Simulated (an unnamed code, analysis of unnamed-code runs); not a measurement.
# monolayer ReSe2 with P_Se, part 2 of 2

We look for the structure, spin, formation energy and gap states of neutral P_Se in monolayer ReSe2. Model: a cell of 48 host atoms with 1 Se taken out and 1 P put in.

unnamed code; plane-wave PAW DFT, PBE; supercells relaxed in a periodic cell with vacuum, the primitive cell and the final single points with the Coulomb interaction cut along the normal.

So far, gap on the k-mesh (eV): step 4 (band edges against the vacuum level) 1.24.

### Step 5. Relaxing the neutral defect

Level of this step: plane-wave PAW DFT, PBE, fully periodic cell with vacuum; relaxation of a defect in a monolayer at fixed charge, a uniform background where charged; PAW set soft_1 (unnamed code).

Atoms start from random displacements, so no symmetry is imposed. The relaxation runs in a plain periodic cell, 18 Å high against 34 Å with the cut-off, with 14 Å between the perfect sheet and its image; that is cheaper, but a defect with a dipole feels the field of its images there. Several total moments are run in turn (0 without spin polarisation, the others held), because an open shell can settle in more than one spin state.

The input, q0_M1.relax/input.yaml:

```yaml
crystal:
  lattice:
    - [13.67514775, -0.05057213, 0.0]
    - [-6.54739877, 11.58370614, 0.0]
    - [0.0, 0.0, 18.0]
  atoms:
    - { symbol: Re, position: [0.00585288, 0.00127329, 0.50114443] }
    - { symbol: Re, position: [0.29743482, 0.30481306, 0.49885557] }
    - { symbol: Re, position: [0.49268962, 0.27794289, 0.5035943] }
    - { symbol: Re, position: [0.31059808, 0.02814346, 0.4964057] }
    - { symbol: Se, position: [0.11973225, 0.44336981, 0.42042446] }
    - { symbol: Se, position: [0.18355545, 0.36271654, 0.57957554] }
    - { symbol: Se, position: [0.42988841, 0.3596374, 0.60523482] }
    - { symbol: Se, position: [0.37339929, 0.44644895, 0.39476518] }
    - { symbol: Se, position: [0.45447873, 0.11370576, 0.59325276] }
    - { symbol: Se, position: [0.34880897, 0.19238059, 0.40674724] }
    - { symbol: Se, position: [0.10325014, 0.19683266, 0.43048516] }
    - { symbol: Se, position: [0.20003756, 0.10925369, 0.56951484] }
    - { symbol: Re, position: [0.00585288, 0.50127329, 0.50114443] }
    - { symbol: Re, position: [0.29743482, 0.80481306, 0.49885557] }
    - { symbol: Re, position: [0.49268962, 0.77794289, 0.5035943] }
    - { symbol: Re, position: [0.31059808, 0.52814346, 0.4964057] }
    - { symbol: Se, position: [0.11973225, 0.94336981, 0.42042446] }
    - { symbol: Se, position: [0.18355545, 0.86271654, 0.57957554] }
    - { symbol: Se, position: [0.42988841, 0.8596374, 0.60523482] }
    - { symbol: Se, position: [0.37339929, 0.94644895, 0.39476518] }
    - { symbol: Se, position: [0.45447873, 0.61370576, 0.59325276] }
    - { symbol: Se, position: [0.34880897, 0.69238059, 0.40674724] }
    - { symbol: Se, position: [0.10325014, 0.69683266, 0.43048516] }
    - { symbol: Se, position: [0.20003756, 0.60925369, 0.56951484] }
    - { symbol: Re, position: [0.50585288, 0.00127329, 0.50114443] }
    - { symbol: Re, position: [0.79743482, 0.30481306, 0.49885557] }
    - { symbol: Re, position: [0.99268962, 0.27794289, 0.5035943] }
    - { symbol: Re, position: [0.81059808, 0.02814346, 0.4964057] }
    - { symbol: P, position: [0.61973225, 0.44336981, 0.42042446] }
    - { symbol: Se, position: [0.68355545, 0.36271654, 0.57957554] }
    - { symbol: Se, position: [0.92988841, 0.3596374, 0.60523482] }
    - { symbol: Se, position: [0.87339929, 0.44644895, 0.39476518] }
    - { symbol: Se, position: [0.95447873, 0.11370576, 0.59325276] }
    - { symbol: Se, position: [0.84880897, 0.19238059, 0.40674724] }
    - { symbol: Se, position: [0.60325014, 0.19683266, 0.43048516] }
    - { symbol: Se, position: [0.70003756, 0.10925369, 0.56951484] }
    - { symbol: Re, position: [0.50585288, 0.50127329, 0.50114443] }
    - { symbol: Re, position: [0.79743482, 0.80481306, 0.49885557] }
    - { symbol: Re, position: [0.99268962, 0.77794289, 0.5035943] }
    - { symbol: Re, position: [0.81059808, 0.52814346, 0.4964057] }
    - { symbol: Se, position: [0.61973225, 0.94336981, 0.42042446] }
    - { symbol: Se, position: [0.68355545, 0.86271654, 0.57957554] }
    - { symbol: Se, position: [0.92988841, 0.8596374, 0.60523482] }
    - { symbol: Se, position: [0.87339929, 0.94644895, 0.39476518] }
    - { symbol: Se, position: [0.95447873, 0.61370576, 0.59325276] }
    - { symbol: Se, position: [0.84880897, 0.69238059, 0.40674724] }
    - { symbol: Se, position: [0.60325014, 0.69683266, 0.43048516] }
    - { symbol: Se, position: [0.70003756, 0.60925369, 0.56951484] }
basis:
  ecutwfc: 420
  xc_grid: 2
hamiltonian:
  xc: pbe
  pseudopotentials: { kind: paw, paw: { folder: soft_1 } }
kpoints:
  mp_grid: { grid: [1, 1, 1] }
magnetization:
  spin_polarized: true
  initial_magnetization: 1
  spin_locking: { lock_magnetization: hard }
scf:
  occupations: { method: fixed }
  max_iter: 60
output:
  forces: true
relax:
  f_tol: 0.03
  max_steps: 80
  random_displacement: { amplitude: 0.03, seed: 2115 }
```

The run is started by

```
$ dft run input.yaml --threads 32 --pin off --max-ram 84787MiB --backend cuda --events-out ev --progress --plain --runs-dir out --max-vram 78GiB
```

Numbers of over 12 decimals in the logs are rounded to 6 here.

Output:

```text
[... repeated set-up lines and file paths are left out, and long positions are rounded to six places ...]
[...]
Crystal: 48 atoms, lattice volume = 2845.400 Å³
Basis set: ecut = 420 eV, 55633 PW (Γ), exchange–correlation on 192×180×250 points (8 copies of the dense FFT grid, shifted against one another)
Bands: 446, of which v1, the nominal top of the filled ones, is band 371 counted from 1 (370 counted from 0)
Symmetry: 1 space group operations
k-points: 1
[...]
Starting moments: Σ|m| = 1 μB on 48 of 48 sites
[...]
iter 1 solved again at ethr=3.04e-3 eV; its pass at ethr=3.10e-3 eV (dr2=2.25e1 eV) is discarded
SCF iter   1: F=—  HF=-344228.367486 eV  |F-HF|=—  |Δ(HF+E_count)|=         —  Δρ=1.06e-2 (↑1.06e-2 ↓1.03e-2)  dr2=2.25e1  dr2_m=3.89e-2  M=1.000 μB ∫|m|=1.007 μB  β_m=0.30  ethr=3.04e-3  ⟨swp⟩=1.0  Hψ=3730  notcnv=0  defer=138
[...]
spin=Collinear: Resta preconditioning applied to the charge; magnetization (m = ρ↑ − ρ↓) channel mixes plain (no charge-response kernel on spin).
SCF iter   2: F=—  HF=-344225.083222 eV  |F-HF|=—  |Δ(HF+E_count)|=    3.28e0  Δρ=7.88e-3 (↑7.88e-3 ↓7.74e-3)  dr2=7.11e0  dr2_m=2.69e-2  M=1.000 μB ∫|m|=1.028 μB  β_m=0.46  ethr=3.04e-3  ⟨swp⟩=2.0  Hψ=1003  notcnv=0  defer=146
[...]
SCF iter  15: F=-344223.388271 eV  HF=-344223.388274 eV  |F-HF|=3.01e-6  |Δ(HF+E_count)|=   5.82e-7  Δρ=3.93e-6 (↑3.93e-6 ↓3.22e-6)  dr2=3.74e-6  dr2_m=6.26e-8  M=1.000 μB ∫|m|=1.188 μB  ethr=1.44e-9  ⟨swp⟩=3.5  Hψ=1883  notcnv=0
SCF 1 converged in 15 iterations: F = -344223.388271 eV  dr2 = 3.74e-6
[...]
relax step   1: F+E_penalty+E_count = -344223.38827135 eV  Δ(F+E_penalty+E_count) = +0.000e0 eV  max|allowed force component| = 1.931e0 eV/Å  Δτ_max = 0.0000 Å  (15 SCF iters, dr2 threshold 2.25e-5 eV, accepted)
[...]
relax step   2: F+E_penalty+E_count = -344223.94101223 eV  Δ(F+E_penalty+E_count) = -5.527e-1 eV  max|allowed force component| = 9.406e-1 eV/Å  Δτ_max = 0.1947 Å  (11 SCF iters, dr2 threshold 1.00e-4 eV, accepted)
relax step   3: F+E_penalty+E_count = -344224.12233871 eV  Δ(F+E_penalty+E_count) = -1.813e-1 eV  max|allowed force component| = 2.230e-1 eV/Å  Δτ_max = 0.1491 Å  (10 SCF iters, dr2 threshold 5.53e-5 eV, accepted)
relax step   4: F+E_penalty+E_count = -344224.12211613 eV  Δ(F+E_penalty+E_count) = +2.226e-4 eV  max|allowed force component| = 5.071e-1 eV/Å  Δτ_max = 0.0745 Å  (12 SCF iters, dr2 threshold 3.11e-6 eV, rejected (line search))
relax step   5: F+E_penalty+E_count = -344224.14570770 eV  Δ(F+E_penalty+E_count) = -2.337e-2 eV  max|allowed force component| = 4.163e-2 eV/Å  Δτ_max = 0.0365 Å  (15 SCF iters, accepted)
[...]
relax step   6: F+E_penalty+E_count = -344224.14717703 eV  Δ(F+E_penalty+E_count) = -1.469e-3 eV  max|allowed force component| = 1.061e-2 eV/Å  Δτ_max = 0.0139 Å  (11 SCF iters, accepted)
SCF converged after 11 iterations
[...]
[... 2 atoms left out ...]
  atom  40  Re    -0.00521479    -0.00085815    -0.00199216
  [... 5 atoms left out ...]
  atom  46  Se    -0.00190355    -0.00023705     0.00488163
  [... 1 atom left out ...]
  atom  48  Se     0.00213653     0.00114737     0.00213512
  max |Σ_I F_I| component: 1.18e-5 eV/Å
--- Relaxed structure (6 steps of the walk, 5 accepted, 0 SCFs on fresh bases) ---
  F+E_penalty+E_count = -344224.14717703 eV   max|allowed force component| = 1.061e-2 eV/Å
  atoms:
    - { symbol: Re, position: [0.005607, 0.000850, 0.500375] }
    - { symbol: Re, position: [0.297248, 0.304967, 0.499131] }
    - { symbol: Re, position: [0.491718, 0.278669, 0.505330] }
    [... 4 atoms left out ...]
    - { symbol: Se, position: [0.373959, 0.446730, 0.394662] }
    [... 20 atoms left out ...]
    - { symbol: P, position: [0.622722, 0.445688, 0.440472] }
    - { symbol: Se, position: [0.684826, 0.362229, 0.580319] }
    [... 1 atom left out ...]
    - { symbol: Se, position: [0.874174, 0.446679, 0.393936] }
    [... 2 atoms left out ...]
    - { symbol: Se, position: [0.603589, 0.199645, 0.430894] }
    [... 1 atom left out ...]
    - { symbol: Re, position: [0.504650, 0.501477, 0.501898] }
    [... 2 atoms left out ...]
    - { symbol: Re, position: [0.812106, 0.528178, 0.495933] }
    [... 5 atoms left out ...]
    - { symbol: Se, position: [0.848616, 0.691318, 0.405630] }
    [... 1 atom left out ...]
    - { symbol: Se, position: [0.700850, 0.609894, 0.567763] }
```

Wall time 14 s (1 × NVIDIA GB200 with 32 threads of Arm Neoverse V2, shared host); peak memory 1.6 GiB; 40 s of CPU time.

In the next tables energies count from the displaced start, and moves from the positions in the input.

Step by step:

```
step  energy less that of the first step (eV)  largest force component (eV/Å)
   1                                   0.0000                          1.9312
   2                                  -0.5527                          0.9406
   3                                  -0.7341                          0.2230
   4                                  -0.7338                          0.5071
   5                                  -0.7574                          0.0416
   6                                  -0.7589                          0.0106
```

Relaxation step 4 was tried and not accepted.

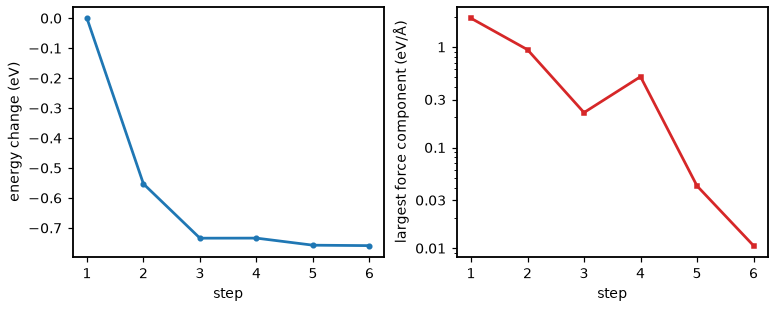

Energy and largest force along the relaxation.

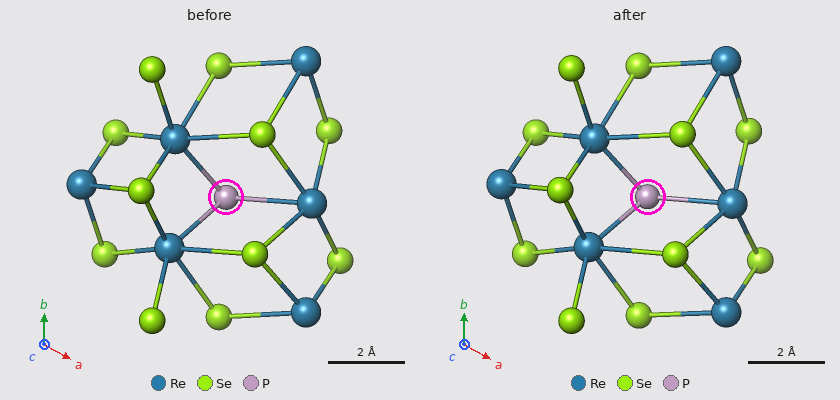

Before and after: the atoms that start within 5 Å of the centre. P29, which moves most, is ringed if it is among them.

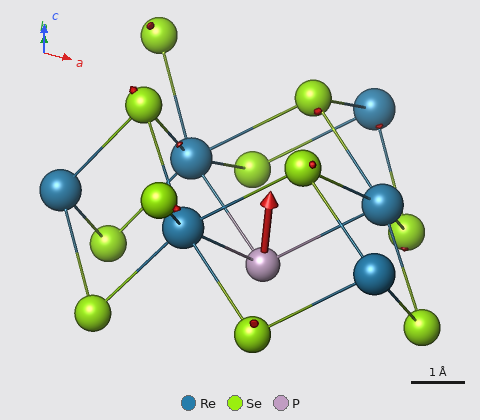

Displacements in the relaxation from the typed sites near the centre, exaggerated; the longest in the cell stands for 0.36 Å.

The atoms that moved most (Å, from the sites as typed, ahead of the random displacement):

```csv
atom,dx,dy,dz,length
P29,0.025,0.027,0.361,0.363
Se7,-0.029,0.002,0.031,0.042
Re3,-0.019,0.009,0.031,0.038
Se35,-0.015,0.033,0.007,0.037
Se48,0.006,0.008,-0.032,0.033
Se21,-0.026,0.015,0.006,0.031
Se30,0.020,-0.005,0.013,0.024
Se46,0.003,-0.012,-0.020,0.024
```

Neighbours of the ideal centre at the end:

| atom | distance (Å) |
| --- | --- |
| P29 | 0.363 |
| Re3 | 2.530 |
| Re37 | 2.536 |
| Re40 | 2.665 |
| Se35 | 3.145 |
| Se46 | 3.244 |
| Se48 | 3.277 |
| Se30 | 3.346 |

All neutral relaxations:

| moment (μB) | filling | outcome | structures computed | largest displacement from the input (Å) | added thickness (Å) | time |
| --- | --- | --- | --- | --- | --- | --- |
| 1 | fixed | converged | 6 | 0.36 | 0.05 | 14 s |
| 3 | smeared | converged | 6 | 0.37 | 0.08 | 15 s |

With the common shift of the atoms taken out, the largest displacement is 0.36 Å, and the sheet with its defect is 0.05 Å thicker than the perfect one.

### Step 6. Energies and states on the vacuum scale

Single points with the cut-off give energies without the images along the normal, and levels against the vacuum; the images in the plane remain.

The cell differs from the one that the last finished run ended in (c 18.000 → 34.000 Å).

The input, q0_M1.point.pbe/input.yaml:

```yaml
crystal:
  lattice:
    - [13.67514775, -0.05057213, 0.0]
    - [-6.54739877, 11.58370614, 0.0]
    - [0.0, 0.0, 34.0]
  atoms:
    - { symbol: Re, position: [0.00560668, 0.00085015, 0.5001987] }
    - { symbol: Re, position: [0.29724821, 0.30496738, 0.49953991] }
    - { symbol: Re, position: [0.49171766, 0.27866854, 0.50282159] }
[... 25 atom lines left out ...]
    - { symbol: P, position: [0.62272214, 0.44568765, 0.46848541] }
[... 5 atom lines left out ...]
    - { symbol: Se, position: [0.60358875, 0.1996448, 0.46341425] }
[... 1 atom line left out ...]
    - { symbol: Re, position: [0.50464958, 0.50147719, 0.50100482] }
[... 2 atom lines left out ...]
    - { symbol: Re, position: [0.81210636, 0.52817779, 0.49784664] }
[... 5 atom lines left out ...]
    - { symbol: Se, position: [0.84861606, 0.69131799, 0.45003944] }
[... 1 atom line left out ...]
    - { symbol: Se, position: [0.70084954, 0.60989448, 0.53587432] }
  periodic: [true, true, false]
basis:
  ecutwfc: 420
  xc_grid: 2
hamiltonian:
  xc: pbe
  pseudopotentials: { kind: paw, paw: { folder: soft_1 } }
kpoints:
  mp_grid: { grid: [1, 1, 1] }
magnetization:
  spin_polarized: true
  initial_magnetization: 1
  spin_locking: { lock_magnetization: hard }
scf:
  occupations: { method: fixed }
  max_iter: 60
output:
  forces: true
  eigenvalues: true
  eigenstates: { localisation: true }
  populations: true
  dos: { e_range: [-4, 4], de: 0.05, method: smearing }
checkpoint:
  write: "../q0_M1.point.pbe.run"
  compress: false
  write_wavefunctions: false
  write_every: 100000
```

Output:

```text
[...]
Crystal: 48 atoms, lattice volume = 5374.644 Å³
Basis set: ecut = 420 eV, 105017 PW (Γ), exchange–correlation on 192×180×480 points (8 copies of the dense FFT grid, shifted against one another)
Bands: 446, of which v1, the nominal top of the filled ones, is band 371 counted from 1 (370 counted from 0)
[...]
SCF iter   2: F=—  HF=-344225.674568 eV  |F-HF|=—  |Δ(HF+E_count)|=    3.72e0  Δρ=5.92e-3 (↑5.92e-3 ↓5.82e-3)  dr2=6.08e0  dr2_m=4.07e-2  M=1.000 μB ∫|m|=1.026 μB  β_m=0.37  ethr=3.10e-3  ⟨swp⟩=3.0  H [...]
[...]
SCF iter  20: F=—  HF=-344224.146987 eV  |F-HF|=—  |Δ(HF+E_count)|=   3.38e-9  Δρ=2.69e-7 (↑2.48e-7 ↓2.69e-7)  dr2=7.90e-9  dr2_m=2.48e-9  M=1.000 μB ∫|m|=1.137 μB  β_m=0.38  ethr=5.40e-12  ⟨swp⟩=5.5  [...]
SCF iter  21: F=—  HF=-344224.146987 eV  |F-HF|=—  |Δ(HF+E_count)|=   6.46e-9  Δρ=2.14e-7 (↑2.14e-7 ↓1.51e-7)  dr2=5.61e-9  dr2_m=1.19e-9  M=1.000 μB ∫|m|=1.137 μB  β_m=0.38  ethr=1.07e-12  ⟨swp⟩=6.0  [...]
[...]
SCF 1 converged in 22 iterations: F = -344224.146987 eV  dr2 = 2.25e-9
[...]
SCF converged after 22 iterations
[...]
--- Löwdin populations: 48 sites ---
[...]
spilling = 0.004645 (of n_electrons = 741.000000)
[...]
```

Wall time 8.9 s (1 × NVIDIA GB200 with 32 threads); peak memory 2.9 GiB.

With the cut-off the largest force on the relaxed structure is 0.011 eV/Å, so the structure stays at rest.

States next to the filling edge at the first k-point, on the run's own zero (eigenstates.tsv). The participation number counts the atoms that a state is spread over, of 48; bands count from 0.

```csv
spin,band,energy (eV),occupation,participation,largest share on,share
down,364,-5.486,1.00,29.8,Re39,0.06
down,365,-5.460,1.00,27.0,Re4,0.07
down,366,-5.391,1.00,32.6,Re14,0.06
down,367,-5.245,1.00,22.7,Re3,0.10
down,368,-5.211,1.00,23.7,Re4,0.08
down,369,-5.067,1.00,27.5,Re37,0.07
down,370,-4.483,0.00,7.6,P29,0.33
down,371,-3.797,0.00,28.7,Re15,0.06
down,372,-3.692,0.00,29.1,Re39,0.06
down,373,-3.633,0.00,28.4,Re15,0.06
down,374,-3.534,0.00,29.1,Re13,0.07
up,365,-5.475,1.00,25.8,Re4,0.07
up,366,-5.405,1.00,34.0,Re14,0.06
up,367,-5.269,1.00,22.6,Re3,0.12
up,368,-5.223,1.00,24.1,Re4,0.08
up,369,-5.104,1.00,26.6,Re37,0.09
up,370,-4.900,1.00,11.1,P29,0.26
up,371,-3.809,0.00,29.0,Re15,0.06
up,372,-3.714,0.00,29.0,Re27,0.06
up,373,-3.650,0.00,28.4,Re40,0.07
up,374,-3.557,0.00,29.4,Re13,0.06
up,375,-3.497,0.00,27.7,Re27,0.07
```

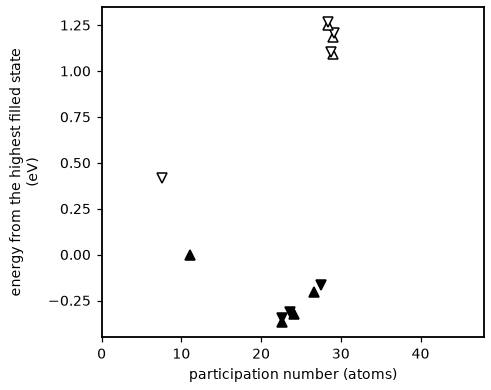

States next to the filling edge at the first k-point: energy against spread. Filled marks are occupied, open marks empty; triangles up and down are the spins.

Under PBE at the zone centre alone, the highest filled state is spin up, spread over 11 of 48 atoms, and the lowest empty one, 0.42 eV above it, is spin down, spread over 8 of 48 atoms.

The largest moments in the atoms' spheres: P29 0.23, Re37 0.06, Re40 0.05, Re16 0.03, Re4 0.03, Re13 0.03 μB.

Formation energy from total energies, with Se (trigonal (grey) selenium) and P (black phosphorus) as references:

```
total moment (μB)  formation energy (eV)
                1                   0.84
                3                   1.99
```

At the limits that the elements set: 0.25 eV (Re-rich) and 0.84 eV (Se-rich); other compounds of these elements are not counted.

Levels in the gap that spread over about a quarter of the atoms at most (wider ones, and those within about 0.1 eV of an edge, are left out):

```
spin  occupation  above the perfect sheet's valence top (eV)  atoms it spreads over
down        0.00                                        0.61                    7.6
  up        1.00                                        0.19                   11.1
```

### Step 7. What came out

* valence top of the perfect sheet below vacuum: 5.09 eV
* gap of the perfect sheet (PBE), on this mesh alone: 1.24 eV
* largest displacement, common shift taken out: 0.36 Å
* atoms nearest to the centre: P 0.36, Re 2.53, Re 2.54, Re 2.66, Se 3.15, Se 3.24, Se 3.28 Å
* formation energy, elements as references (PBE): 0.84 eV
* moment of the lowest state among those obtained: 1 μB
* levels over 0.1 eV inside the gap, on about a quarter of the atoms or fewer: 2

In words: Under PBE the neutral defect costs 0.84 eV against the perfect sheet and the elements' reference phases, lowest with the moment held at 1 μB; the state with 3 μB lies 1.15 eV higher. 2 localised Kohn–Sham levels lie inside the gap, counting those on about a quarter of the atoms or fewer and clear of the band edges; the highest filled one is 0.19 eV above the valence top; the lowest empty one is 0.63 eV below the conduction bottom. Keep in mind: the images lie 13.3 Å apart in the plane; semilocal functionals make the gap too small and spread bound carriers; Kohn–Sham levels are not transition levels, and excitons, strong in sheets, are left out; spin–orbit coupling, which matters for the heavy atoms here, is left out; a free-standing sheet, no substrate.

[Logs are printed without paths, hosts, clocks, repeated set-up lines and the standing remarks that a program may print on its own settings, such as how far it seeks lower states.]

[Hosts, paths, dates, database ids (printed as entryN), source tags and the programs' standing remarks are cut or masked in the printed files.]

[Maps of the electrostatic potential energy from the unnamed code leave out the sawtooth potential of an applied field or a dipole correction, so their vacuum need not be flat.]
